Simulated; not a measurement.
**GaP: single-point calculation**

The run: single-point calculation of GaP (2 atoms in the cell). Method and program: DFT r2SCAN, scalar-relativistic, plane waves, PAW, no spin polarisation.

The structure derives from an entry of the Crystallography Open Database. It belongs to a series of runs on one base structure; here: all atoms moved at random, sigma 0.25 A a component. Figures and captions count atoms from 1; the log counts them from 0 in places.

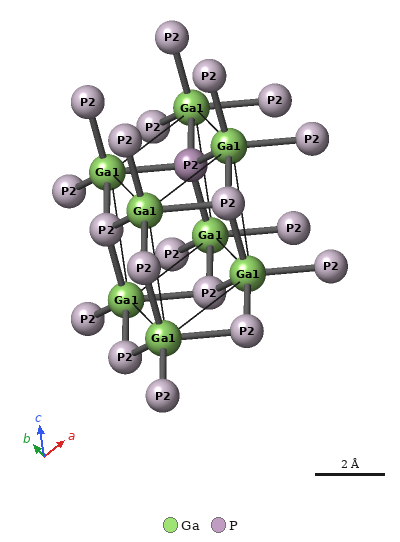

**Figure 1.** The structure as given in the input (ball-and-stick view of the cell of the calculation, seen slightly off an axis; neighbours outside the cell are drawn fainter; atoms are numbered from 1 in the order of the input). An atom can appear more than once, as a periodic image. Near neighbours in the periodic cell (some may lie outside the picture): Ga has 4 P at 2.08 to 2.50 Å; P has 4 Ga at 2.08 to 2.50 Å.

## Summary

| quantity | value |
| --- | --- |
| outcome | converged |
| space group (tolerance 0.01 Å) | P1 (1) |
| electrons treated | 18 |
| free energy | −4549.9257 eV |
| Fermi energy | 7.810 eV |
| gap on the k-point mesh | 0.77 eV |
| pressure | 4.20 GPa |
| largest force (length of the vector) | 4.501 eV/Å |
| hardware | 1 thread of Intel Xeon @ 2.50GHz (Skylake/Cascade Lake), 189 GiB of memory available, shared host |
| wall time | 66 s |
| peak memory | 0.62 GiB |

## Input file
```yaml
crystal:
  lattice:
    - [0.0, 2.72525, 2.72525]
    - [2.72525, 0.0, 2.72525]
    - [2.72525, 2.72525, 0.0]
  atoms:
    - { symbol: Ga, position: [-0.0178936983, 0.0444141064, -0.0056683516] }
    - { symbol: P, position: [0.7678936983, 0.7055858936, 0.7556683516] }
basis:
  ecutwfc: 500
kpoints:
  mp_grid: { grid: [8, 8, 8] }
hamiltonian:
  xc: r2scan
scf:
  occupations: { method: gaussian, width: 0.05 }
output:
  forces: true
  stress: true
  eigenvalues: true
  write_density: true
  write_potential: true
  elf: true
  volumetric_format: npy
```

Run as:
```bash
dft run input.yaml --threads 1 --pin off --max-ram 2560MiB --backend cpu --events-out ev --progress --plain --runs-dir out
```

## Log
```
Engine: dft, x86_64-unknown-linux-gnu
Pseudopotentials: kind: paw
Pseudopotential: Ga, paw, valence charge 13, recommended cutoff 500 eV (meta_gga), Ga.paw
Pseudopotential: P, paw, valence charge 5, recommended cutoff 500 eV (meta_gga), P.paw
Functional definition: r2SCAN
  parameter k0 = 0.174
  parameter k1 = 0.065
  parameter a1 = 4.9479
  exchange = r2scan_x(k0 = k0, k1 = k1, a1 = a1)
  correlation = r2scan_c
Crystal: 2 atoms, lattice volume = 40.481 Å³
Basis set: ecut = 500 eV, 965 PW (Γ), exchange–correlation on 120×120×120 points (64 copies of the dense FFT grid, shifted against one another)
Bands: 13, of which v1, the nominal top of the filled ones, is band 9 counted from 1 (8 counted from 0)
Symmetry: 1 space group operations
Space group: P1 (ITA 1), of the structure as read, at distance tolerance 3.4e-5 Å
k-points: 260 of 512 (time reversal used)
Non-local potential: Ga, projectors of the file, l = 0: 2, l = 1: 2, l = 2: 3, l = 3: 1
Non-local potential: P, projectors of the file, l = 0: 2, l = 1: 2, l = 2: 2
PAW form: soft (Blöchl's): semilocal exchange-correlation on the pseudo side does not see the compensation charge
PAW frozen core: Ga, regenerated for the run's functional (the file was generated under x = pbe(κ = 0.804, μ = 0.2195149727645171), c = pbe(β = 0.06672455060314922))
PAW frozen core: P, regenerated for the run's functional (the file was generated under x = pbe(κ = 0.804, μ = 0.2195149727645171), c = pbe(β = 0.06672455060314922))
PAW one-centre angular grid: Ga, 590 points (default); XC on 160 Gauss nodes
PAW one-centre angular grid: P, 302 points (default); XC on 160 Gauss nodes
Initial density: superposition of atomic densities (neutral atoms: chi_scale 0, normalization atom), corrected by the library's trained network
Initial wavefunctions: pseudopotential atomic-orbital guess
Functional: x = r2scan, c = r2scan; τ floored in thin density (d = 2e-4 eV/Å³)
SCF iter   1: F=—  HF=-4549.916193 eV  |F-HF|=—  |Δ(HF+E_count)|=         —  Δρ=8.65e-3  dr2=1.60e-2  dr2_τ=9.09e-3  ethr=1.77e-3  ⟨swp⟩=6.1  Hψ=22158  notcnv=0
preconditioner: auto → none  [insulator: Δε(μ)=0.704 eV  Ē_g=16.481 eV  σ=0.050 eV  W_gap=1.00  n_scr=14 (ndim 8)  ℏωp=24.8 eV  f_vac=0.009  D(μ)=0.00/eV (n_scr^D=0)  ε∞_Penn≈3.3]
SCF iter   2: F=—  HF=-4549.927209 eV  |F-HF|=—  |Δ(HF+E_count)|=   1.10e-2  Δρ=2.50e-3  dr2=3.36e-3  dr2_τ=1.02e-4  ethr=8.89e-5  ⟨swp⟩=2.6  Hψ=9113  notcnv=0
SCF iter   3: F=—  HF=-4549.925531 eV  |F-HF|=—  |Δ(HF+E_count)|=   1.68e-3  Δρ=1.70e-3  dr2=5.36e-4  dr2_τ=8.14e-6  ethr=1.87e-5  ⟨swp⟩=2.0  Hψ=6749  notcnv=0
SCF iter   4: F=—  HF=-4549.925777 eV  |F-HF|=—  |Δ(HF+E_count)|=   2.47e-4  Δρ=3.63e-4  dr2=6.70e-5  dr2_τ=1.01e-6  ethr=2.98e-6  ⟨swp⟩=2.1  Hψ=5739  notcnv=0
SCF iter   5: F=—  HF=-4549.925752 eV  |F-HF|=—  |Δ(HF+E_count)|=   2.49e-5  Δρ=1.40e-4  dr2=6.55e-6  dr2_τ=4.44e-8  ethr=3.72e-7  ⟨swp⟩=3.0  Hψ=5761  notcnv=0
SCF iter   6: F=—  HF=-4549.925750 eV  |F-HF|=—  |Δ(HF+E_count)|=   2.63e-6  Δρ=2.66e-5  dr2=4.16e-7  dr2_τ=9.90e-9  ethr=3.64e-8  ⟨swp⟩=2.3  Hψ=5437  notcnv=0
SCF iter   7: F=-4549.925750 eV  HF=-4549.925750 eV  |F-HF|=3.05e-8  |Δ(HF+E_count)|=   1.11e-7  Δρ=9.81e-6  dr2=2.88e-8  dr2_τ=6.80e-10  ethr=5.56e-10  ⟨swp⟩=10.8  Hψ=25489  notcnv=0
SCF 1 converged in 7 iterations: F = -4549.925750 eV  dr2 = 2.88e-8
  greatest PAW one-centre occupation: 0.994 electrons in one spin orbital (limit 2), on the Ga atom at site 0 (counted from 0), in its partial waves of l = 2
```

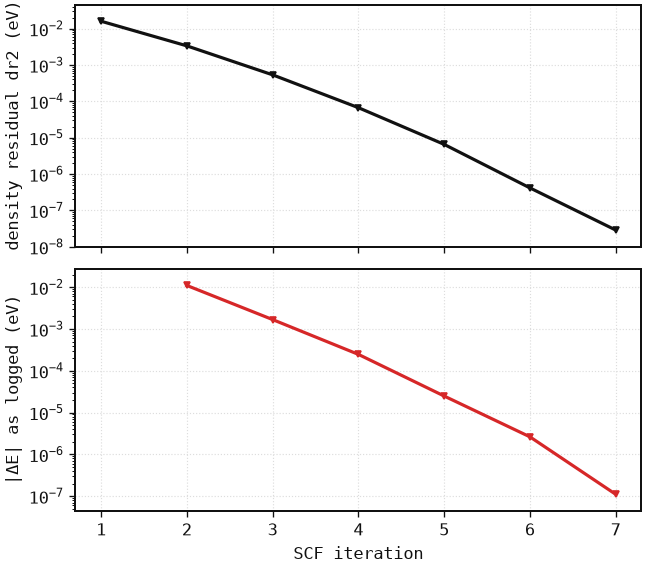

**Figure 2.** Convergence of the self-consistent field: density residual dr2 and size of the energy change against the SCF iteration. The residual falls at every step.

```
SCF converged after 7 iterations
Free energy (F): -4549.925750 eV
Harris-Foulkes:  -4549.925750 eV  (|F-HF|=3.05e-8)
Internal energy: -4549.925750 eV  (E = F + TS)
E sigma→0 (E₀):  -4549.925750 eV
Fermi energy:    7.809863 eV
--- Per-component energies (eV) ---
  E_band       = -70.059174
  E_kinetic    = 186.209765
  E_local      = -2210.197021  (includes V_loc(G=0)·N_el)
  E_nonlocal   = 460.305753
  E_hartree    = 1022.337094
  E_xc         = -121.334734
  E_vxc        = -125.305187  (∫ρ·V_xc dr)
  E_paw        = -2579.171248  (= ΣΔE_a)
  E_vpaw       = -431.790448  (= ΣTr[D̂ρ^β])
  E_aug_tail   = -0.000037  (compensation charges beyond the density's cutoff)
  E_vtau       = 6.050819  (kinetic-family band-sum trace: ∫τ·v_τ [+ j·A + Jᵃ·Aᵃ] dr)
  E_ewald      = -1307.331410
  E_core_change = -0.743912  (= ΣΔE_core)
  E_smearing   = -0.000000  (= −TS)
  E_closure    = 0.000000  (closes the sum)
  Σ components = -4549.925750   (vs F -4549.925750, Δ=0.00e0)
--- Forces (eV/Å), atoms counted from 1 ---
  atom   1  Ga    -2.83380155     2.44545310    -2.49992969
  atom   2  P      2.83375624    -2.44541554     2.49989317
  max |Σ_I F_I| component: 4.53e-5 eV/Å
--- Stress (GPa, compression-positive) ---
        3.354963      -7.486715       7.265824
       -7.486715       4.748971      -8.785206
        7.265824      -8.785206       4.506427
  P = ⅓ Tr σ = 4.2035 GPa (42.035 kbar)
--- Band table (eV; the first three rows and the last of 260) ---
  k-point 0: bands = ["-8.4925", "-8.2819", "-8.2699", "-8.1850", "-8.1839", "-6.1105", "5.7974", "7.2675", "7.4235", "9.2274", "10.7451", "10.7814", "11.9477"]
  k-point 1: bands = ["-8.4900", "-8.2838", "-8.2684", "-8.1859", "-8.1824", "-5.9126", "5.0116", "6.2238", "7.2261", "9.6572", "10.9711", "11.4646", "12.4398"]
  k-point 2: bands = ["-8.4879", "-8.2848", "-8.2663", "-8.1872", "-8.1772", "-5.3495", "2.9187", "5.5905", "6.8621", "9.2664", "11.0975", "12.8271", "13.8451"]
  k-point 259: bands = ["-8.5062", "-8.2818", "-8.2712", "-8.1849", "-8.1674", "-4.1991", "0.5243", "5.0170", "6.4075", "8.6266", "10.7372", "12.7357", "15.4621"]
```

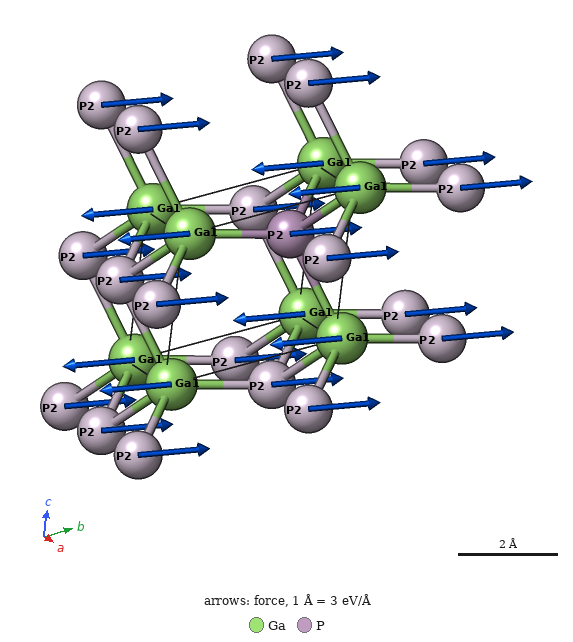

**Figure 3.** Forces on the atoms as blue arrows (ball-and-stick view of the cell of the calculation, seen slightly off an axis; neighbours outside the cell are drawn fainter; atoms are numbered from 1 in the order of the input). The largest act on Ga1 (4.50 eV/Å); P2 (4.50 eV/Å). The geometry is not a stationary point of this energy.

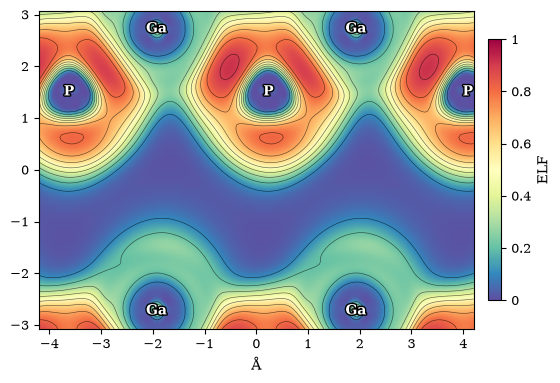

**Figure 4.** Electron localisation function on the (101̄) plane of the conventional cell. The fields are those of the smooth PAW valence density.

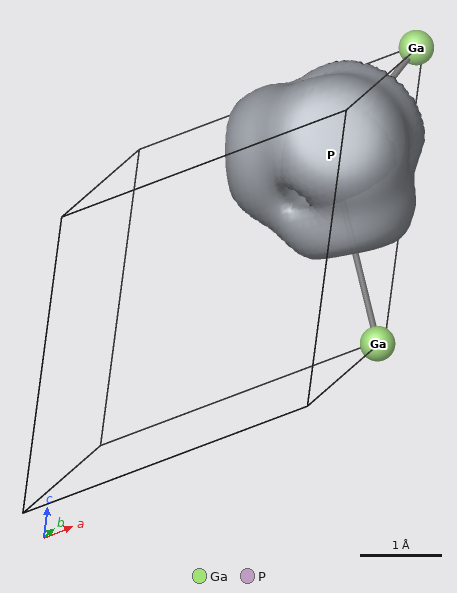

**Figure 5.** Isosurface of the ELF at 0.7 (grey), seen slightly off an axis. Core shells and regions of very low density are left out. Sticks mark near contacts. The outline is the cell set on symmetry axes. Along the contacts the grid gives the following. Ga–P (2.41 Å): the ELF is about 0.80 at the midpoint.

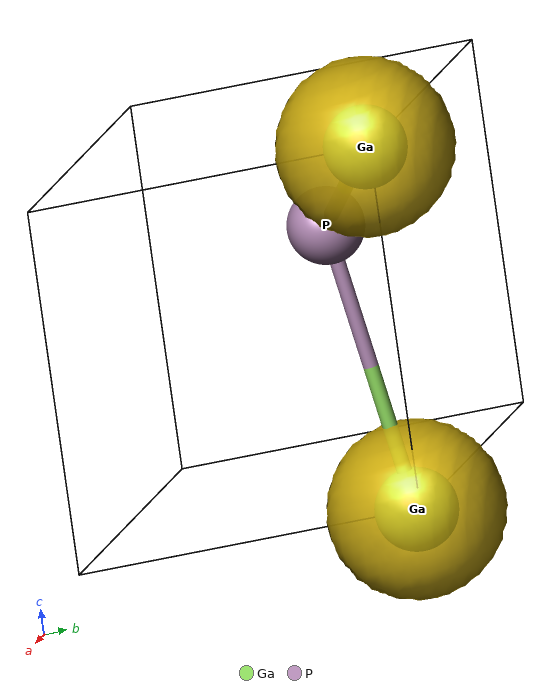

**Figure 6.** Isosurface of the valence electron density at 1 e/Å³ (yellow), seen slightly off an axis. Sticks mark near contacts. The outline is the cell set on symmetry axes. At this value the density breaks into separate islands; it holds about 50 % of the electrons treated as valence (semicore included). It is pinched off along the Ga–P (2.08 Å) and Ga–P (2.41 Å) contacts. On the grid the lowest density along these lines, outside the cores, is 0.83 e/Å³ (Ga–P, 2.08 Å) and 0.49 e/Å³ (Ga–P, 2.41 Å).
